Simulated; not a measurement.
**Geometry relaxation of Th₂RhSi₃ (part 1 of 2)**

Th₂RhSi₃ (Imm2, 6 atoms in the cell), computed with DFT PBE, scalar-relativistic, plane waves, PAW, no spin polarisation.

The structure derives from a Materials Project entry. It belongs to a series of runs on one base structure; here: volume 21.254 Å³/atom. Figures and captions count atoms from 1; the log counts them from 0 in places.

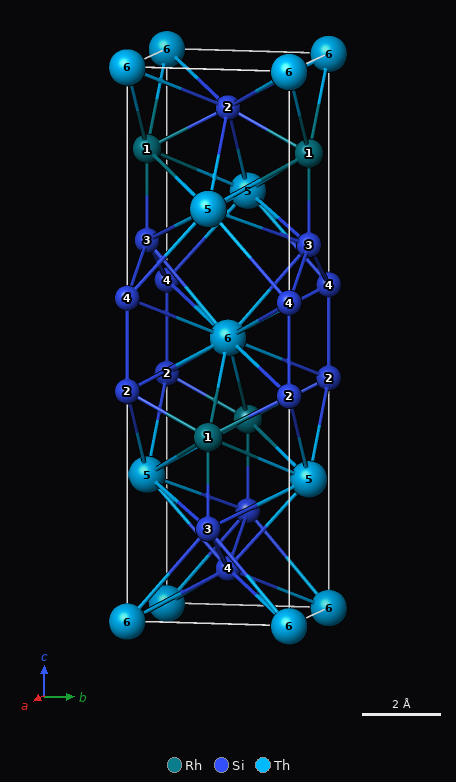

The starting structure (ball-and-stick view of the cell 2 times as large as that of the calculation, set on its symmetry axes, seen slightly off an axis; atoms are numbered from 1 in the order of the input).

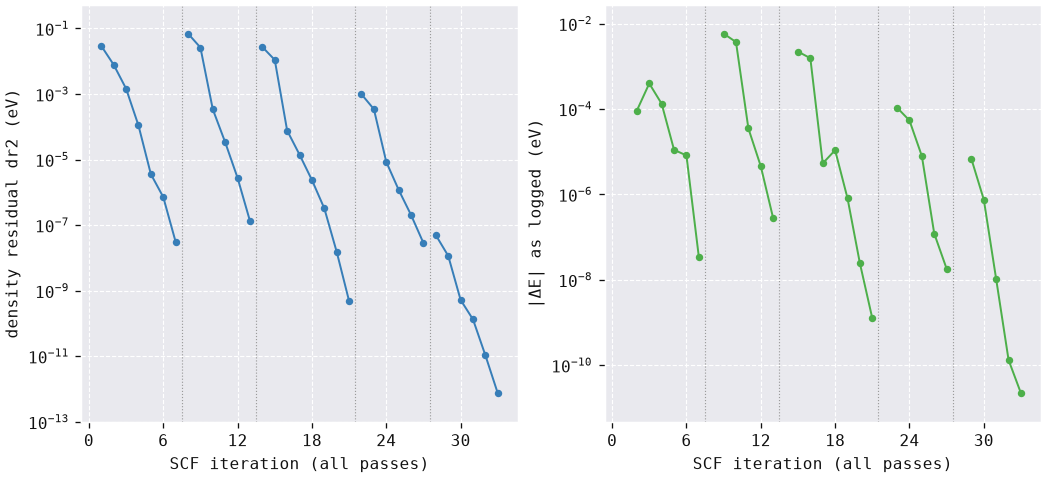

Convergence of the self-consistent field: density residual dr2 and size of the energy change against the SCF iteration. The dotted lines part the SCF passes of the relaxation: geometry steps, rejected trials and re-solves on a re-selected basis. The 5 passes take 6 to 8 iterations each, 33 in all.

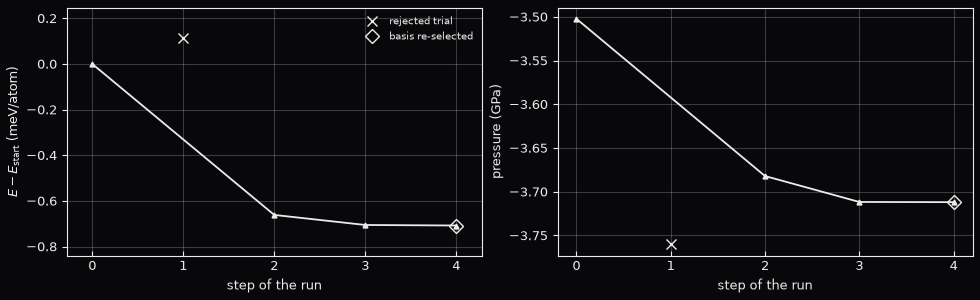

Progress of the relaxation, step by step (the first geometry is step 0 here and step 1 in the log).

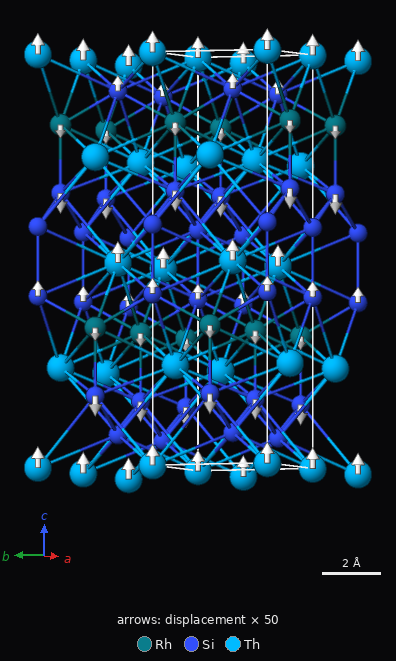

The starting structure with the displacements (without the part carried along by the change of the cell) as white arrows, magnified 50 times (ball-and-stick view of the cell 2 times as large as that of the calculation, set on its symmetry axes, repeated 2 × 2 × 1, seen at an oblique angle). After 3 geometry steps the energy has fallen by 0.7 meV per atom. The largest force component goes from 0.17 to 0.015 eV/Å. The pressure goes from −3.50 to −3.71 GPa. The line search rejected the trial step at point 1 (counted from 0) and went back. Th6 moves most relative to the cell: 0.015 Å. By element the largest moves are Th 0.015 Å, Si 0.015 Å, Rh 0.010 Å. The drawn cell changes at constant volume: a 4.160 → 4.146 Å (−0.3 %), b 4.283 → 4.280 Å (−0.1 %), c 14.314 → 14.372 Å (+0.4 %). Among the contacts that change: Rh1–Th6 3.126 → 3.148 Å, Si3–Th6 3.260 → 3.243 Å, Rh1–Si3 2.366 → 2.380 Å, Si2–Th5 3.163 → 3.175 Å. The space group stays Imm2 (No. 44). A last SCF at the same geometry on a re-selected plane-wave basis shifts the energy by next to nothing (0.0 meV per atom). (Atoms are counted from 1 in the order of the input.)

The input and output of the run follow.

The input
```yaml
crystal:
  lattice:
    - [-2.0798941466, 2.141681122, 7.1569621403]
    - [2.0798941466, -2.141681122, 7.1569621403]
    - [2.0798941466, 2.141681122, -7.1569621403]
  atoms:
    - { symbol: Rh, position: [0.1641590166, 0.6641590166, 0.5] }
    - { symbol: Si, position: [0.585689329, 0.585689329, 0.0] }
    - { symbol: Si, position: [0.3294432582, 0.8294432582, 0.5] }
    - { symbol: Si, position: [0.4173742199, 0.4173742199, 0.0] }
    - { symbol: Th, position: [0.7522156129, 0.2522156129, 0.5] }
    - { symbol: Th, position: [0.0011175734, 0.0011175734, 0.0] }
basis:
  ecutwfc: 420
  ecutrho_ratio: 4
kpoints:
  mp_grid: { grid: [6, 6, 6] }
hamiltonian:
  xc: pbe
scf:
  occupations: { method: gaussian, width: 0.05 }
output:
  forces: true
  stress: true
  eigenvalues: true
relax:
  f_tol: 0.04
  max_steps: 40
  cell: { stress_tol: 0.4, fix: [volume] }
```

Launch command:
```bash
dft run input.yaml --threads 8 --pin off --max-ram 12288MiB --backend cpu --events-out ev --progress --plain --runs-dir out
```

The program's output
```
basis.fft_grid_basis auto: the FFT boxes are laid along the combinations [[1, 0, 1], [0, 1, 1], [0, 0, 1]] of the cell's own vectors, 4.283, 4.160 and 7.755 Å long. The dense box has 30×30×54 points. Along the cell's own vectors, as sized, it would have 54×54×54, 3.24 times as many. Of the 4 symmetry operations that the crystal satisfies within crystal.symmetry.tolerance (time reversal apart; of a slab, those that keep its plane) the dense box along the cell's own vectors carries 4, and the one as laid loses 3 of those. basis.fft_grid_basis: typed keeps the cell's own vectors: state it where this run's energies or levels are differenced outside the engine with another run's, or held beside a run that keeps those vectors.
Engine: dft, aarch64-unknown-linux-gnu
Pseudopotentials: kind: paw
Pseudopotential: Rh, paw, valence charge 17, recommended cutoff 420 eV (normal), Rh.paw
Pseudopotential: Si, paw, valence charge 4, recommended cutoff 420 eV (normal), Si.paw
Pseudopotential: Th, paw, valence charge 12, recommended cutoff 420 eV (normal), Th.paw
Functional definition: PBE
  parameter kappa = 0.804
  parameter beta = 0.06672455060314922
  exchange = pbe_x(kappa = kappa, mu = beta*pi^2/3)
  correlation = pbe_c(beta = beta)
Crystal: 6 atoms, lattice volume = 127.522 Å³
Basis set: ecut = 420 eV, 2459 PW (Γ), FFT grids on a1+a3, a2+a3, a3, exchange–correlation on 60×60×108 points (8 copies of the dense FFT grid, shifted against one another)
Bands: 33, of which v1, the nominal top of the filled ones, is band 27 counted from 1 (26 counted from 0)
Symmetry: 4 space group operations
Space group: Imm2 (ITA 44), of the structure as read, at distance tolerance 5.0e-5 Å
k-points: 46 of 216 (time reversal used)
Non-local potential: Rh, projectors of the file, l = 0: 3, l = 1: 2, l = 2: 2, l = 3: 1
Non-local potential: Si, projectors of the file, l = 0: 2, l = 1: 2, l = 2: 2
Non-local potential: Th, projectors of the file, l = 0: 3, l = 1: 2, l = 2: 2, l = 3: 3
PAW form: soft (Blöchl's): semilocal exchange-correlation on the pseudo side does not see the compensation charge
PAW one-centre angular grid: Rh, 590 points (default); XC on 64 Gauss nodes
PAW one-centre angular grid: Si, 110 points (default); XC on 64 Gauss nodes
PAW one-centre angular grid: Th, 590 points (default); XC on 64 Gauss nodes
Initial density: superposition of atomic densities (neutral atoms: chi_scale 0, normalization atom), corrected by the library's trained network
Initial wavefunctions: pseudopotential atomic-orbital guess
Functional: x = pbe(κ = 0.804, μ = 0.2195149727645171), c = pbe(β = 0.06672455060314922)
SCF iter   1: F=—  HF=-34783.131593 eV  |F-HF|=—  |Δ(HF+E_count)|=         —  Δρ=4.47e-3  dr2=2.93e-2  ethr=1.77e-3  ⟨swp⟩=6.6  Hψ=6811  notcnv=0
preconditioner: auto → Kerker (q_TF=auto, 2.357 Å⁻¹)  [metal: Δε(μ)=0.036 eV  Ē_g=9.033 eV  σ=0.050 eV  W_gap=0.37  n_scr=32 (ndim 8)  ℏωp=21.1 eV  f_vac=0.000  D(μ)=2.57/eV (n_scr^D=12)]
SCF iter   2: F=—  HF=-34783.131502 eV  |F-HF|=—  |Δ(HF+E_count)|=   9.14e-5  Δρ=2.48e-3  dr2=7.82e-3  ethr=5.52e-5  ⟨swp⟩=2.0  Hψ=2086  notcnv=0  defer=15
SCF iter   3: F=—  HF=-34783.131108 eV  |F-HF|=—  |Δ(HF+E_count)|=   3.94e-4  Δρ=8.28e-4  dr2=1.46e-3  ethr=1.48e-5  ⟨swp⟩=2.0  Hψ=2015  notcnv=0  defer=15
SCF iter   4: F=—  HF=-34783.130976 eV  |F-HF|=—  |Δ(HF+E_count)|=   1.32e-4  Δρ=2.14e-4  dr2=1.10e-4  ethr=2.75e-6  ⟨swp⟩=2.2  Hψ=1946  notcnv=0  defer=15
SCF iter   5: F=—  HF=-34783.130965 eV  |F-HF|=—  |Δ(HF+E_count)|=   1.10e-5  Δρ=5.17e-5  dr2=3.59e-6  ethr=2.07e-7  ⟨swp⟩=2.1  Hψ=1963  notcnv=0  defer=15
SCF iter   6: F=—  HF=-34783.130973 eV  |F-HF|=—  |Δ(HF+E_count)|=   8.12e-6  Δρ=1.76e-5  dr2=7.19e-7  ethr=6.77e-9  ⟨swp⟩=2.2  Hψ=2325  notcnv=0  defer=27
SCF iter   7: F=-34783.130973 eV  HF=-34783.130973 eV  |F-HF|=2.42e-8  |Δ(HF+E_count)|=   3.43e-8  Δρ=2.63e-6  dr2=3.08e-8  ethr=1.89e-10  ⟨swp⟩=10.8  Hψ=7408  notcnv=0
SCF 1 converged in 7 iterations: F = -34783.130973 eV  dr2 = 3.08e-8
  greatest PAW one-centre occupation: 1.000 electrons in one spin orbital (limit 2), on the Rh atom at site 0 (counted from 0), in its partial waves of l = 0
relax step   1: F+E_penalty+E_count = -34783.13097304 eV  Δ(F+E_penalty+E_count) = +0.000e0 eV  max|allowed force component| = 1.727e-1 eV/Å  Δτ_max = 0.0000 Å  P = -3.502 GPa  Ω = 127.522 Å³  fix = [volume]  reactions: volume -3.502 GPa  (7 SCF iters, dr2 threshold 1.00e-7 eV, accepted)
Basis set: ecut = 420 eV, 2461 PW (Γ), FFT grids on a1+a3, a2+a3, a3, exchange–correlation on 60×60×108 points (8 copies of the dense FFT grid, shifted against one another)
Initial density: handed on by an earlier stage of this run
Initial wavefunctions: those handed on with the density
iter 1 solved again at ethr=1.29e-4 eV; its pass at ethr=3.10e-3 eV (dr2=6.81e-2 eV) is discarded
SCF iter   1: F=—  HF=-34783.139804 eV  |F-HF|=—  |Δ(HF+E_count)|=         —  Δρ=2.92e-3  dr2=6.98e-2  ethr=1.29e-4  ⟨swp⟩=1.2  Hψ=9852  notcnv=0
preconditioner: auto → Kerker (q_TF=auto, 2.357 Å⁻¹)  [metal: Δε(μ)=0.035 eV  Ē_g=9.013 eV  σ=0.050 eV  W_gap=0.37  n_scr=32 (ndim 8)  ℏωp=21.1 eV  f_vac=0.000  D(μ)=2.14/eV (n_scr^D=10)]
SCF iter   2: F=—  HF=-34783.133998 eV  |F-HF|=—  |Δ(HF+E_count)|=   5.81e-3  Δρ=1.62e-3  dr2=2.62e-2  ethr=1.29e-4  ⟨swp⟩=1.0  Hψ=1518  notcnv=0
SCF iter   3: F=—  HF=-34783.130320 eV  |F-HF|=—  |Δ(HF+E_count)|=   3.68e-3  Δρ=3.26e-4  dr2=3.41e-4  ethr=4.95e-5  ⟨swp⟩=2.5  Hψ=2057  notcnv=0
SCF iter   4: F=—  HF=-34783.130285 eV  |F-HF|=—  |Δ(HF+E_count)|=   3.49e-5  Δρ=1.40e-4  dr2=3.36e-5  ethr=6.43e-7  ⟨swp⟩=2.4  Hψ=2025  notcnv=0
SCF iter   5: F=—  HF=-34783.130281 eV  |F-HF|=—  |Δ(HF+E_count)|=   4.54e-6  Δρ=3.73e-5  dr2=2.75e-6  ethr=6.34e-8  ⟨swp⟩=2.1  Hψ=2042  notcnv=0
SCF iter   6: F=-34783.130280 eV  HF=-34783.130280 eV  |F-HF|=7.58e-8  |Δ(HF+E_count)|=   2.75e-7  Δρ=8.32e-6  dr2=1.33e-7  ethr=1.13e-9  ⟨swp⟩=10.4  Hψ=7964  notcnv=0
SCF 2 converged in 6 iterations: F = -34783.130280 eV  dr2 = 1.33e-7
relax step   2: F+E_penalty+E_count = -34783.13028041 eV  Δ(F+E_penalty+E_count) = +6.926e-4 eV  max|allowed force component| = 2.021e-1 eV/Å  Δτ_max = 0.0396 Å  P = -3.760 GPa  Ω = 127.522 Å³  energy of the carried Pulay correction = +8.424e-18 eV  fix = [volume]  (6 SCF iters, dr2 threshold 6.00e-7 eV, rejected (line search))
Basis set: ecut = 420 eV, 2453 PW (Γ), FFT grids on a1+a3, a2+a3, a3, exchange–correlation on 60×60×108 points (8 copies of the dense FFT grid, shifted against one another)
iter 1 solved again at ethr=5.00e-5 eV; its pass at ethr=3.10e-3 eV (dr2=2.65e-2 eV) is discarded
SCF iter   1: F=—  HF=-34783.138688 eV  |F-HF|=—  |Δ(HF+E_count)|=         —  Δρ=1.81e-3  dr2=2.72e-2  ethr=5.00e-5  ⟨swp⟩=1.2  Hψ=8451  notcnv=0
preconditioner: auto → Kerker (q_TF=auto, 2.357 Å⁻¹)  [metal: Δε(μ)=0.042 eV  Ē_g=9.034 eV  σ=0.050 eV  W_gap=0.43  n_scr=32 (ndim 8)  ℏωp=21.1 eV  f_vac=0.000  D(μ)=2.79/eV (n_scr^D=16)]
SCF iter   2: F=—  HF=-34783.136487 eV  |F-HF|=—  |Δ(HF+E_count)|=   2.20e-3  Δρ=1.03e-3  dr2=1.10e-2  ethr=5.00e-5  ⟨swp⟩=1.0  Hψ=1518  notcnv=0
SCF iter   3: F=—  HF=-34783.134950 eV  |F-HF|=—  |Δ(HF+E_count)|=   1.54e-3  Δρ=2.31e-4  dr2=7.67e-5  ethr=2.07e-5  ⟨swp⟩=2.5  Hψ=2113  notcnv=0
SCF iter   4: F=—  HF=-34783.134955 eV  |F-HF|=—  |Δ(HF+E_count)|=   5.30e-6  Δρ=8.59e-5  dr2=1.41e-5  ethr=1.45e-7  ⟨swp⟩=2.2  Hψ=2196  notcnv=0
SCF iter   5: F=—  HF=-34783.134944 eV  |F-HF|=—  |Δ(HF+E_count)|=   1.08e-5  Δρ=3.02e-5  dr2=2.37e-6  ethr=2.66e-8  ⟨swp⟩=2.0  Hψ=2055  notcnv=0
SCF iter   6: F=—  HF=-34783.134943 eV  |F-HF|=—  |Δ(HF+E_count)|=   8.08e-7  Δρ=1.31e-5  dr2=3.23e-7  ethr=4.48e-9  ⟨swp⟩=2.0  Hψ=2190  notcnv=0
SCF iter   7: F=—  HF=-34783.134943 eV  |F-HF|=—  |Δ(HF+E_count)|=   2.42e-8  Δρ=3.27e-6  dr2=1.52e-8  ethr=6.09e-10  ⟨swp⟩=2.4  Hψ=2284  notcnv=0
SCF iter   8: F=-34783.134943 eV  HF=-34783.134943 eV  |F-HF|=1.82e-10  |Δ(HF+E_count)|=   1.25e-9  Δρ=7.83e-7  dr2=4.80e-10  ethr=7.25e-12  ⟨swp⟩=8.3  Hψ=7023  notcnv=0
SCF 3 converged in 8 iterations: F = -34783.134943 eV  dr2 = 4.80e-10
relax step   3: F+E_penalty+E_count = -34783.13494340 eV  Δ(F+E_penalty+E_count) = -3.970e-3 eV  max|allowed force component| = 5.622e-2 eV/Å  Δτ_max = 0.0156 Å  P = -3.682 GPa  Ω = 127.522 Å³  energy of the carried Pulay correction = +8.424e-18 eV  fix = [volume]  reactions: volume -3.682 GPa  (8 SCF iters, accepted)
iter 1 solved again at ethr=1.68e-6 eV; its pass at ethr=3.10e-3 eV (dr2=8.92e-4 eV) is discarded
```

The PBE fixed-volume relaxation behind this (6 atoms in its input) needed 16 s of wall time on 8 threads of Arm Neoverse V1, with a peak memory of 0.65 GiB. The host was shared, and the program was a development build.
